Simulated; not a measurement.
**GeClO (doublet): inputs that go wrong at a displaced geometry (v2)**

3 inputs are run for GeClO (doublet) as typed; the log has to tell whether the result can be used and what must change.

Program: an electronic-structure code, Gaussian basis. Level of theory: the settings change from run to run. These are calculated values, not measurements.

19 further runs of the same task are left out: 3 for a known fault of the program, 8 that didn't finish, 8 set aside as unsound or not needed. Runs told in other sessions of the task aren't counted.

## (1) The system

The geometry is a PBE0/def2-TZVP stationary point (not a proven minimum) with its atoms shifted at random (size 0.100 Å). No spin-orbit coupling is included. The filled d shell of Ge may be among the frozen orbitals whatever the setting's name suggests.

3 atoms, charge 0, spin multiplicity 2.

Atoms are counted from 1 here; the program's logs count them from 0.

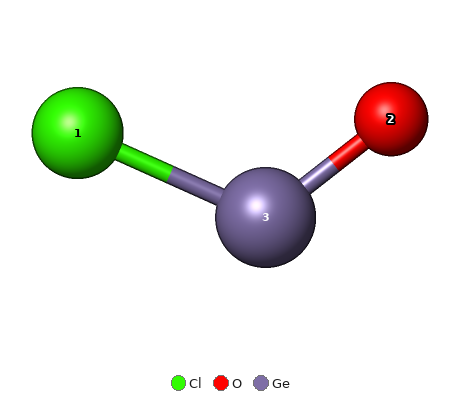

The structure; chlorine green, oxygen red, germanium purple; atoms are numbered from 1 in the order of the file.

## (2) Attempt 1

Input file in.yaml:

```yaml
crystal:
  periodic: [false, false, false]
  atoms:
    - {symbol: Cl, position_ang: [0.072919, 0.256474, 1.641273]}
    - {symbol: O, position_ang: [-0.091956, 0.899923, -1.597114]}
    - {symbol: Ge, position_ang: [-0.015335, -0.323390, -0.449273]}
basis:
  gaussian: {orbitals: "6-31G*"}
magnetization: {spin_polarized: false, initial_magnetization: 2}
correlation: {active_space: {ras: {orbitals: [7, 2, 40], electrons: 16, max_holes: 2, max_particles: 2}, fixed_orbitals: true}}
output: {forces: true}
```

Run with:

```console
$ dft run in.yaml --threads 1 --pin off --events-out ev --progress --plain --max-ram 2393MiB
```

The program printed:

```text
Error: a molecule whose nuclei and cores have a total charge of 57 cannot have a net charge of 0 together with 2 unpaired electrons
```

It took 0.03 s on 1 thread of Arm Neoverse V1, shared host.

**Diagnosis.** The run was refused. The number of unpaired electrons doesn't fit the electron count. To mend it, make charge and initial_magnetization agree.

## (3) Attempt 2

Input file in.yaml:

```yaml
crystal:
  periodic: [false, false, false]
  atoms:
    - {symbol: Cl, position_ang: [0.072919, 0.256474, 1.641273]}
    - {symbol: O, position_ang: [-0.091956, 0.899923, -1.597114]}
    - {symbol: Ge, position_ang: [-0.015335, -0.323390, -0.449273]}
basis:
  gaussian: {orbitals: STO-3G}
magnetization: {spin_polarized: false, initial_magnetization: 1}
correlation: {method: fic_mrcisd_q, electrons: valence, active_space: {window: {electrons: 5, orbitals: 5}, states: [{multiplicity: 2, weights: [0.5, 1]}], root: 0}}
scf: {max_iter: 3}
```

Same command.

The program printed:

```text
Error: invalid value for `basis.gaussian`: such a run doesn't read scf.max_iter; remove what it names
```

Wall time 0.03 s (1 thread of Arm Neoverse V1, shared host).

**Diagnosis.** The run was refused. The input holds a key that the program doesn't read here. Fix: remove it or spell it as the reference does.

## (4) Attempt 3

Input file in.yaml:

```yaml
crystal:
  periodic: [false, false, false]
  atoms:
    - {symbol: Cl, position_ang: [0.072919, 0.256474, 1.641273]}
    - {symbol: O, position_ang: [-0.091956, 0.899923, -1.597114]}
    - {symbol: Ge, position_ang: [-0.015335, -0.323390, -0.449273]}
basis:
  gaussian: {orbitals: cc-pVDZ}
magnetization: {spin_polarized: false, initial_magnetization: 1}
correlation: {method: fic_mrcisd_q, electrons: outside_noble_gas, active_space: {window: {electrons: 3, orbitals: 3}, states: [{multiplicity: 2, irrep: Sigma, weights: [1]}]}}
```

Launched as before.

The program printed:

```text
Functional definition: HF
  name "HF"
  cite "Fock, Z. Phys. 61, 126 (1930) doi:10.1007/BF01340294"
  parent pbe
  exchange = exact_x
  correlation = 0
the irreps are read with x along [-0.018, 1.000, 0.001], y along [0.047, -0.000, 0.999] and z along [0.999, 0.018, -0.047] of the geometry given
1131 factors; integrals over basis functions are off by at most 1.3e-7 eV
mean field evaluation 1: about -71007.5405 eV, gradient 4.4e1 eV
mean field evaluation 2: about -71007.5457 eV, gradient 4.4e1 eV
mean field evaluation 4: about -71012.6802 eV, gradient 5.2e0 eV
mean field evaluation 8: about -71012.8885 eV, gradient 1.3e0 eV
mean field evaluation 16: about -71013.4418 eV, gradient 5.0e-4 eV
mean field evaluation 32: about -71009.0374 eV, gradient 4.6e-1 eV
mean field evaluation 64: about -71013.2632 eV, gradient 1.7e0 eV
mean field evaluation 96: about -71013.1134 eV, gradient 5.9e0 eV
mean field evaluation 128: about -71012.7861 eV, gradient 1.5e0 eV
mean field -71013.44177078 eV, -2609.6958504367 hartree, gradient 1.3e-6 eV, S^2 0.750000; 14 other end points of the search recorded, 0 dependent functions left out
reference -71013.44177078 eV, -2609.6958504367 hartree; 29, 28 occupied and 30, 31 virtual orbitals, 1131 factors
Error: the irrep Sigma is not accepted for these orbitals, which take A', A'', or 1 to 2
```

It took 8.5 s on 1 thread of Arm Neoverse V1, shared host.

Diagnosis: The run stopped with an error. The symmetry label isn't among those of the (sub)group in which the program labels its orbitals. Fix: name an irrep that the log lists.

## (5) How the runs ended

```tsv
attempt	level	ended	cause	time
1	CISD/6-31G*	refused	the number of unpaired electrons doesn't fit the electron count	0.03 s
2	MRCISD+Q(5,5)/STO-3G	refused	the input holds a key that the program doesn't read here	0.03 s
3	MRCISD+Q(3,3)/cc-pVDZ	stopped by an error	the symmetry label isn't among those of the (sub)group in which the program labels its orbitals	8.5 s
```

2 refused, 1 stopped by an error.
